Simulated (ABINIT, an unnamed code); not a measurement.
# A GW chain in ABINIT: AlHO2 (Pnnm), part 2 of 3

Aim: the G0W0 gap of AlHO2 (Pnnm) on LDA, step by step.

ABINIT 10.8.3; LDA and many-body steps on it, plane waves. Known limits of the many-body steps: not at the basis limit; coarse k mesh.

So far. Step 2 (Ground state): The gap is direct, at Γ.

## Step 3: Bands along the symmetry lines

Level of this step: DFT, LDA, plane waves, norm-conserving pseudopotentials (ABINIT).

The cheap functional maps the bands first; the places of the edges decide which points the dearer methods must see.

Contents of run.abi:

```
acell 3*1.0 Angstrom
rprim 
  4.186247000000 0.000000000000 0.000000000000
  0.000000000000 4.734166000000 0.000000000000
  0.000000000000 0.000000000000 2.862746000000
ntypat 3
znucl 13 1 8
natom 8
typat 1 1 2 2 3 3 3 3
xred 
  0.500000000000 0.500000000000 0.500000000000
  0.000000000000 -0.000000000000 0.000000000000
  0.500000000000 -0.000000000000 0.500000000000
  0.000000000000 0.500000000000 0.000000000000
  0.739083000000 0.145168000000 0.500000000000
  0.260917000000 0.854832000000 0.500000000000
  0.760917000000 0.645168000000 0.000000000000
  0.239083000000 0.354832000000 0.000000000000
pp_dirpath "pseudos"
pseudos "Al.upf, H.upf, O.upf"
ecut 36
iscf -2
irdden 1
kptopt 0
nkpt 52
kpt 
  0.00000000 0.00000000 0.00000000
  0.12500000 0.00000000 0.00000000
  0.25000000 0.00000000 0.00000000
  0.37500000 0.00000000 0.00000000
  0.50000000 0.00000000 0.00000000
  0.50000000 0.12500000 0.00000000
  0.50000000 0.25000000 0.00000000
  0.50000000 0.37500000 0.00000000
  0.50000000 0.50000000 0.00000000
  0.37500000 0.50000000 0.00000000
  0.25000000 0.50000000 0.00000000
  0.12500000 0.50000000 0.00000000
  0.00000000 0.50000000 0.00000000
  0.00000000 0.37500000 0.00000000
  0.00000000 0.25000000 0.00000000
  0.00000000 0.12500000 0.00000000
  0.00000000 0.00000000 0.00000000
  0.00000000 0.00000000 0.12500000
  0.00000000 0.00000000 0.25000000
  0.00000000 0.00000000 0.37500000
  0.00000000 0.00000000 0.50000000
  0.12500000 0.00000000 0.50000000
  0.25000000 0.00000000 0.50000000
  0.37500000 0.00000000 0.50000000
  0.50000000 0.00000000 0.50000000
  0.50000000 0.12500000 0.50000000
  0.50000000 0.25000000 0.50000000
  0.50000000 0.37500000 0.50000000
  0.50000000 0.50000000 0.50000000
  0.37500000 0.50000000 0.50000000
  0.25000000 0.50000000 0.50000000
  0.12500000 0.50000000 0.50000000
  0.00000000 0.50000000 0.50000000
  0.00000000 0.37500000 0.50000000
  0.00000000 0.25000000 0.50000000
  0.00000000 0.12500000 0.50000000
  0.00000000 0.00000000 0.50000000
  0.50000000 0.00000000 0.00000000
  0.50000000 0.00000000 0.12500000
  0.50000000 0.00000000 0.25000000
  0.50000000 0.00000000 0.37500000
  0.50000000 0.00000000 0.50000000
  0.00000000 0.50000000 0.00000000
  0.00000000 0.50000000 0.12500000
  0.00000000 0.50000000 0.25000000
  0.00000000 0.50000000 0.37500000
  0.00000000 0.50000000 0.50000000
  0.50000000 0.50000000 0.00000000
  0.50000000 0.50000000 0.12500000
  0.50000000 0.50000000 0.25000000
  0.50000000 0.50000000 0.37500000
  0.50000000 0.50000000 0.50000000
istwfk *1
nband 23
nbdbuf 2
tolwfr 1e-08
nstep 40
prtwf 0
prtvol 0
indata_prefix "in"
outdata_prefix "out"
tmpdata_prefix "tmp"
```

On the command line:

```bash
> OMP_NUM_THREADS=1 mpirun -n 4 abinit run.abi > log
```

Numbers of over 12 decimals in the logs are rounded to 6 here.

The program printed:

```text
.Version 10.8.3 of ABINIT. v10.8.2 released Aug 2026.

 Symmetries : space group Pn n m (# 58); Bravais oP (primitive ortho.)
[... echo of the input left out ...]
== DATASET  1 ==================================================================
-   mpi_nproc: 4, omp_nthreads: 1 (-1 if OMP is not activated)

--- !DatasetInfo
iteration_state: {dtset: 1, }
dimensions: {natom: 8, nkpt: 52, mband: 23, nsppol: 1, nspinor: 1, nspden: 1, mpw: 3976, }
cutoff_energies: {ecut:  36.0, pawecutdg:  -1.0, }
electrons: {nelect:   3.20000000E+01, charge:   0.00000000E+00, occopt:   1.00000000E+00, tsmear:   1.00000000E-02, }

 Real(R)+Recip(G) space primitive vectors, cartesian coordinates (Bohr,Bohr^-1):
 R(1)=  7.9108603  0.0000000  0.0000000  G(1)=  0.1264085  0.0000000  0.0000000
 R(2)=  0.0000000  8.9462772  0.0000000  G(2)=  0.0000000  0.1117783  0.0000000
 R(3)=  0.0000000  0.0000000  5.4098059  G(3)=  0.0000000  0.0000000  0.1848495
 Unit cell volume ucvol=  3.8286684E+02 bohr^3
 Angles (23,13,12)=  9.00000000E+01  9.00000000E+01  9.00000000E+01 degrees

 getcut: wavevector=  0.0000  0.0000  0.0000  ngfft=  45  50  30
         ecut(hartree)=     36.000   => boxcut(ratio)=   2.05316

--- Pseudopotential description ------------------------------------------------
- Al Generated using ONCVPSP code by D. R. Hamann
- 13.00000   3.00000  180309                  znucl, zion, pspdat
12 -1012 2 -1 1854                            pspcod,pspxc,lmax,lloc,mmax
     nproj     2     2     2
  pspatm : epsatm=    0.57439143
         --- l  ekb(1:nproj) -->
             0    5.725870    0.726131
             1    6.190420    0.914022
             2   -4.229503   -0.925599
 pspatm: atomic psp has been read  and splines computed

- H Generated using ONCVPSP code by D. R. Hamann
-  1.00000   1.00000  180309                  znucl, zion, pspdat
12 -1012 1 -1 1180                            pspcod,pspxc,lmax,lloc,mmax
     nproj     2     1     0
  pspatm : epsatm=    0.35439867
         --- l  ekb(1:nproj) -->
[...]
1   -0.275071
 pspatm: atomic psp has been read  and splines computed

- O Generated using ONCVPSP code by D. R. Hamann
-  8.00000   6.00000  201201                  znucl, zion, pspdat
12 -1012 2 -1 926                             pspcod,pspxc,lmax,lloc,mmax
     nproj     2     2     1
  pspatm : epsatm=    6.27558587
         --- l  ekb(1:nproj) -->
[...]
2   -1.033686
 pspatm: atomic psp has been read  and splines computed

--------------------------------------------------------------------------------

================================================================================
 prteigrs : about to open file out_EIG
 Non-SCF case, kpt    1 (  0.00000  0.00000  0.00000), residuals and eigenvalues=
  3.68E-09  8.21E-09  8.36E-09  3.57E-09  5.28E-09  2.42E-09  7.60E-09  7.18E-09
[...]
5.3587E-01  5.3587E-01  6.1092E-01  6.1092E-01  6.5586E-01

--- !ResultsGS
iteration_state: {dtset: 1, }
comment   : Summary of ground state results
lattice_vectors:
- [  7.9108603,   0.0000000,   0.0000000, ]
- [  0.0000000,   8.9462772,   0.0000000, ]
- [  0.0000000,   0.0000000,   5.4098059, ]
lattice_lengths: [   7.91086,    8.94628,    5.40981, ]
lattice_angles: [ 90.000,  90.000,  90.000, ] # degrees, (23, 13, 12)
lattice_volume:   3.8286684E+02
convergence: {deltae:  0.000E+00, res2:  0.000E+00, residm:  9.967E-09, diffor:  0.000E+00, }
etotal    :  -7.23028475E+01
entropy   :   0.00000000E+00
fermie    :   1.63308514E-01
cartesian_stress_tensor: null
pressure_GPa: null
xred      :
- [  5.0000E-01,   5.0000E-01,   5.0000E-01, Al]
- [  0.0000E+00,   0.0000E+00,   0.0000E+00, Al]
- [  5.0000E-01,   0.0000E+00,   5.0000E-01,  H]
- [  0.0000E+00,   5.0000E-01,   0.0000E+00,  H]
- [  7.3908E-01,   1.4517E-01,   5.0000E-01,  O]
- [  2.6092E-01,   8.5483E-01,   5.0000E-01,  O]
- [  7.6092E-01,   6.4517E-01,   0.0000E+00,  O]
- [  2.3908E-01,   3.5483E-01,   0.0000E+00,  O]
cartesian_forces: null
force_length_stats: {min: null, max: null, mean: null, }

 Integrated electronic density in atomic spheres:
 ------------------------------------------------
 Atom  Sphere_radius  Integrated_density
[...]
================================================================================

 ----iterations are completed or convergence reached----

 Mean square residual over all n,k,spin=   58.378E-10; max=  99.667E-10
 reduced coordinates (array xred) for    8 atoms
[...]
0.760917000000      0.645168000000      0.000000000000
       0.239083000000      0.354832000000      0.000000000000

 cartesian coordinates (angstrom) at end:
    1      2.093123     2.367083     1.431373
    2      0.000000     0.000000     0.000000
    3      2.093123     0.000000     1.431373
[...]
7      3.185387     3.054332     0.000000
    8      1.000860     1.679834     0.000000
 length scales=  1.889726125908  1.889726125908  1.889726125908 bohr
              =  1.000000000000  1.000000000000  1.000000000000 angstroms
 prteigrs : about to open file out_EIG
 Eigenvalues (hartree) for nkpt=  52  k points:
 kpt#   1, nband= 23, wtk=  1.00000, kpt=  0.0000  0.0000  0.0000 (reduced coord)
[...]
kpt#   2, nband= 23, wtk=  1.00000, kpt=  0.1250  0.0000  0.0000 (reduced coord)
[...]
kpt#   3, nband= 23, wtk=  1.00000, kpt=  0.2500  0.0000  0.0000 (reduced coord)
[...]
kpt#  51, nband= 23, wtk=  1.00000, kpt=  0.5000  0.5000  0.3750 (reduced coord)
[...]
0.51259    0.51259    0.54313    0.54313    0.61333    0.61333    0.65629
 kpt#  52, nband= 23, wtk=  1.00000, kpt=  0.5000  0.5000  0.5000 (reduced coord)
  -0.46999   -0.46999   -0.44168   -0.44168   -0.07193   -0.07193   -0.06804   -0.06804
   0.05974    0.05974    0.08892    0.08892    0.09414    0.09414    0.12959    0.12959
   0.50575    0.50575    0.53587    0.53587    0.61092    0.61092    0.65586

== END DATASET(S) ==============================================================
================================================================================

 -outvars: echo values of variables after computation  --------
            nband          23
             nkpt          52
          spgroup          58
 [... the other variables as echoed above ...]

 Calculation completed.
```

Numbers from this step:

| Quantity | Value |
| --- | --- |
| gap | 5.900 eV |
| k of the valence top | 0, 0, 0 |
| k of the conduction bottom | 0, 0, 0 |
| least direct gap | 5.900 eV |

The gap is 5.900 eV, as in the run before at this level.

The electronic bands at the labelled points (eV, zero at the top of the highest filled band):

```tsv
point	band 13	band 14	band 15	band 16	band 17	band 18	band 19	band 20
Γ	-0.94	-0.61	-0.05	0.00	5.90	8.74	8.99	10.52
X	-0.86	-0.86	-0.80	-0.80	8.26	8.26	8.96	8.96
S	-1.31	-1.31	-0.94	-0.94	9.22	9.22	9.44	9.44
Y	-0.90	-0.90	-0.66	-0.66	8.49	8.49	10.67	10.67
Γ	-0.94	-0.61	-0.05	0.00	5.90	8.74	8.99	10.52
Z	-2.24	-2.24	-1.12	-1.12	10.37	10.37	11.10	11.10
U	-1.53	-1.53	-0.58	-0.58	10.57	10.57	11.13	11.13
R	-1.88	-1.88	-0.92	-0.92	9.32	9.32	10.14	10.14
T	-1.74	-1.74	-0.58	-0.58	9.65	9.65	9.94	9.94
Z	-2.24	-2.24	-1.12	-1.12	10.37	10.37	11.10	11.10
jump to X	-0.86	-0.86	-0.80	-0.80	8.26	8.26	8.96	8.96
U	-1.53	-1.53	-0.58	-0.58	10.57	10.57	11.13	11.13
jump to Y	-0.90	-0.90	-0.66	-0.66	8.49	8.49	10.67	10.67
T	-1.74	-1.74	-0.58	-0.58	9.65	9.65	9.94	9.94
jump to S	-1.31	-1.31	-0.94	-0.94	9.22	9.22	9.44	9.44
R	-1.88	-1.88	-0.92	-0.92	9.32	9.32	10.14	10.14
```

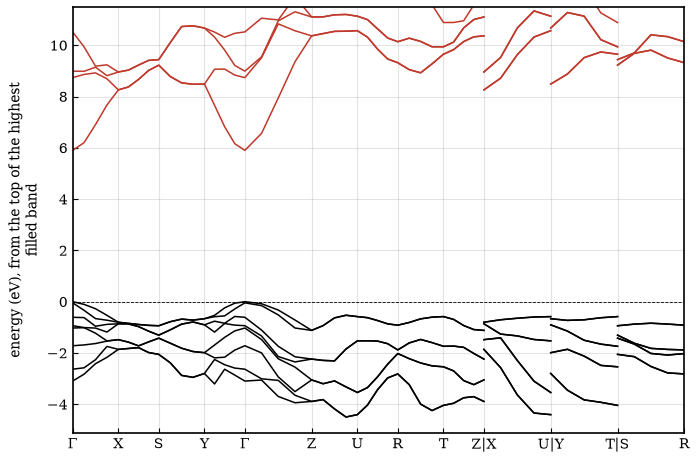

Electronic bands along the path; lines of filled and empty bands in two colours.

## Step 4: Empty states on the mesh, 2×2×4 mesh, 116 bands

The sums over transitions need many empty states on a uniform mesh; this step solves for them.

Contents of run.abi:

```
acell 3*1.0 Angstrom
rprim 
  4.186247000000 0.000000000000 0.000000000000
  0.000000000000 4.734166000000 0.000000000000
  0.000000000000 0.000000000000 2.862746000000
ntypat 3
znucl 13 1 8
natom 8
typat 1 1 2 2 3 3 3 3
xred 
  0.500000000000 0.500000000000 0.500000000000
  0.000000000000 -0.000000000000 0.000000000000
  0.500000000000 -0.000000000000 0.500000000000
  0.000000000000 0.500000000000 0.000000000000
  0.739083000000 0.145168000000 0.500000000000
  0.260917000000 0.854832000000 0.500000000000
  0.760917000000 0.645168000000 0.000000000000
  0.239083000000 0.354832000000 0.000000000000
pp_dirpath "pseudos"
pseudos "Al.upf, H.upf, O.upf"
ecut 36
ngkpt 2 2 4
nshiftk 1
shiftk 0 0 0
kptopt 1
chksymbreak 0
irdden 1
istwfk *1
nband 116
prtvol 0
optdriver 6
gwr_task "HDIAGO"
paral_kgb 0
occopt 1
indata_prefix "in"
outdata_prefix "out"
tmpdata_prefix "tmp"
```

The program printed:

```text
[banner, memory and clock lines left out]
.Version 10.8.3 of ABINIT. v10.8.2 released Aug 2026.

 Symmetries : space group Pn n m (# 58); Bravais oP (primitive ortho.)
[... echo of the input left out ...]
== DATASET  1 ==================================================================
-   mpi_nproc: 4, omp_nthreads: 1 (-1 if OMP is not activated)

--- !DatasetInfo
iteration_state: {dtset: 1, }
dimensions: {natom: 8, nkpt: 12, mband: 116, nsppol: 1, nspinor: 1, nspden: 1, mpw: 3976, }
cutoff_energies: {ecut:  36.0, pawecutdg:  -1.0, }
electrons: {nelect:   3.20000000E+01, charge:   0.00000000E+00, occopt:   1.00000000E+00, tsmear:   1.00000000E-02, }

.Using double precision arithmetic; gwpc =  8

- Reading GS density from: in_DEN

--- Pseudopotential description ------------------------------------------------
- Al Generated using ONCVPSP code by D. R. Hamann
- 13.00000   3.00000  180309                  znucl, zion, pspdat
12 -1012 2 -1 1854                            pspcod,pspxc,lmax,lloc,mmax
     nproj     2     2     2
  pspatm : epsatm=    0.57439143
         --- l  ekb(1:nproj) -->
             0    5.725870    0.726131
             1    6.190420    0.914022
             2   -4.229503   -0.925599
 pspatm: atomic psp has been read  and splines computed

- H Generated using ONCVPSP code by D. R. Hamann
-  1.00000   1.00000  180309                  znucl, zion, pspdat
12 -1012 1 -1 1180                            pspcod,pspxc,lmax,lloc,mmax
     nproj     2     1     0
  pspatm : epsatm=    0.35439867
         --- l  ekb(1:nproj) -->
             0   -1.665338   -0.519510
             1   -0.275071
 pspatm: atomic psp has been read  and splines computed

- O Generated using ONCVPSP code by D. R. Hamann
-  8.00000   6.00000  201201                  znucl, zion, pspdat
12 -1012 2 -1 926                             pspcod,pspxc,lmax,lloc,mmax
     nproj     2     2     1
  pspatm : epsatm=    6.27558587
         --- l  ekb(1:nproj) -->
             0    6.026028    0.816167
             1   -4.798959   -1.172522
             2   -1.033686
 pspatm: atomic psp has been read  and splines computed

   8.62717557E+02                                ecore*ucvol(ha*bohr**3)

 Total charge density [el/Bohr^3]
)     Maximum=    9.5006E-01  at reduced coord.    0.7778    0.7000    0.0000
)     Minimum=    9.6265E-04  at reduced coord.    0.0000    0.0000    0.0000
   Integrated=    3.2000E+01

 === KS gaps after direct diagonalization ===
 Direct band gap semiconductor
 Fundamental gap:     5.900 (eV)
   VBM:     4.444 (eV) at k: [ 0.0000E+00,  0.0000E+00,  0.0000E+00]
   CBM:    10.344 (eV) at k: [ 0.0000E+00,  0.0000E+00,  0.0000E+00]
 Direct gap:         5.900 (eV) at k: [ 0.0000E+00,  0.0000E+00,  0.0000E+00]

== END DATASET(S) ==============================================================

 -outvars: echo values of variables after computation  --------
           etotal      0.0000000000E+00
            nband         116
             nkpt          12
          spgroup          58
 [... the other variables as echoed above ...]

 Calculation completed.
```

Numbers from this step:

```yaml
gap: 5.900 eV
k_of_the_valence_top: 0, 0, 0
k_of_the_conduction_bottom: 0, 0, 0
least_direct_gap: 5.900 eV
k_points_computed: 12
lowest_point_of_the_top_converged_band_above_the_valence_top: 69.2230 eV
```

On this mesh the gap is 5.900 eV.

## Step 5: Screening, 2×2×4 mesh, 108 bands, screening to 176.9 eV

The RPA dielectric matrix is built and inverted for each q.

This step: RPA screening on LDA, plane waves, norm-conserving pseudopotentials.

Edit run.abi of step 4 so:

```diff
@@ -26,10 +26,11 @@
 chksymbreak 0
-irdden 1
 istwfk *1
-nband 116
-prtvol 0
-optdriver 6
-gwr_task "HDIAGO"
-paral_kgb 0
 occopt 1
+irdwfk 1
+optdriver 3
+nband 108
+ecuteps 6.5
+inclvkb 2
+awtr 1
+symchi 1
 indata_prefix "in"
```

The program printed:

```text
.Version 10.8.3 of ABINIT. v10.8.2 released Aug 2026.

 Symmetries : space group Pn n m (# 58); Bravais oP (primitive ortho.)
[... echo of the input left out ...]
== DATASET  1 ==================================================================
-   mpi_nproc: 4, omp_nthreads: 1 (-1 if OMP is not activated)

--- !DatasetInfo
iteration_state: {dtset: 1, }
dimensions: {natom: 8, nkpt: 12, mband: 108, nsppol: 1, nspinor: 1, nspden: 1, mpw: 3976, }
cutoff_energies: {ecut:  36.0, pawecutdg:  -1.0, }
electrons: {nelect:   3.20000000E+01, charge:   0.00000000E+00, occopt:   1.00000000E+00, tsmear:   1.00000000E-02, }

 SCREENING: Calculation of the susceptibility and dielectric matrices

 Based on a program developped by R.W. Godby, V. Olevano, G. Onida, and L. Reining.
 Incorporated in ABINIT by V. Olevano, G.-M. Rignanese, and M. Torrent.
.Using double precision arithmetic ; gwpc =  8

[... cell and pseudopotentials left out ...]
--------------------------------------------------------------------------------

 ==== K-mesh for the wavefunctions ====
 Number of points in the irreducible wedge :    12
[... list of points left out ...]
 Together with  8 symmetry operations and time-reversal symmetry
 yields    16 points in the full Brillouin Zone.

 ==== Q-mesh for the screening function ====
 Number of points in the irreducible wedge :    12
[... list of points left out ...]
 Together with  8 symmetry operations and time-reversal symmetry
 yields    16 points in the full Brillouin Zone.

 setmesh: FFT mesh size selected  =    32x   36x   24
          total number of points  =        27648

 vcoul_init : cutoff-mode = AUXILIARY_FUNCTION
 q-points for optical limit:   1
     1)      0.000010    0.000020    0.000030

- screening: taking advantage of time-reversal symmetry
- Maximum band index for partially occupied states nbvw = 16
- Remaining bands to be divided among processors   nbcw = 92
- Number of bands treated by each node ~23

 Number of electrons calculated from density =   32.0000; Expected =   32.0000
 average of density, n =  0.083580
 r_s =    1.4188
 omega_plasma =   27.8873 [eV]

 calculating chi0 at frequencies [eV] :
  1    0.000000E+00    0.000000E+00
  2    0.000000E+00    2.788732E+01

--------------------------------------------------------------------------------
  q-point number  1        q = ( 0.000000, 0.000000, 0.000000) [r.l.u.]
--------------------------------------------------------------------------------
[... chi0 elements left out ...]
 For q-point:  0.000010 0.000020 0.000030
  dielectric constant =   3.0703
  dielectric constant without local fields =   3.3113

  Average fulfillment of the sum rule on Im[epsilon] for q-point    1 :     64.42  [%]
[... wings left out ...]
  q-point number  2        q = ( 0.500000, 0.000000, 0.000000) [r.l.u.]
--------------------------------------------------------------------------------
[... chi0 elements left out ...]
  Average fulfillment of the sum rule on Im[epsilon] for q-point    2 :     71.77  [%]

 [... 10 further q-points ...]
```

This step gave:

```
ε∞ with local fields, on this mesh, along the program's q direction : 3.070
the same without local fields                                       : 3.311
plasma frequency                                                    : 27.89 eV
plane waves in the screening matrix                                 : 297
```

Local fields lower ε∞ by 7 %. On a Γ-centred mesh this coarse the value itself is usually too large, while a short band sum pulls it down.

(Part 2 of 3 ends here.)

[Paths, hosts, dates, memory and timing lines, banners, echoed tables and standing remarks are left out of the program output.]

[Logs are printed without paths, hosts, clocks, repeated set-up lines and the standing remarks that a program may print on its own settings, such as how far it seeks lower states.]

[Runs of the session that timed out or met a known fault of the program may be left out.]

[Hosts, paths, dates, database ids (printed as entryN), source tags and the programs' standing remarks are cut or masked in the printed files.]

[G0W0 gaps are taken among the corrected bands and points alone; a level outside them can change the order at an edge.]

[Where the unnamed code stands beside ABINIT at settings called matched, ABINIT's density can come from a denser mesh and the files from another edition; pairs whose starting gaps differed by over 0.03 eV were left out, so agreement reads better than it is.]
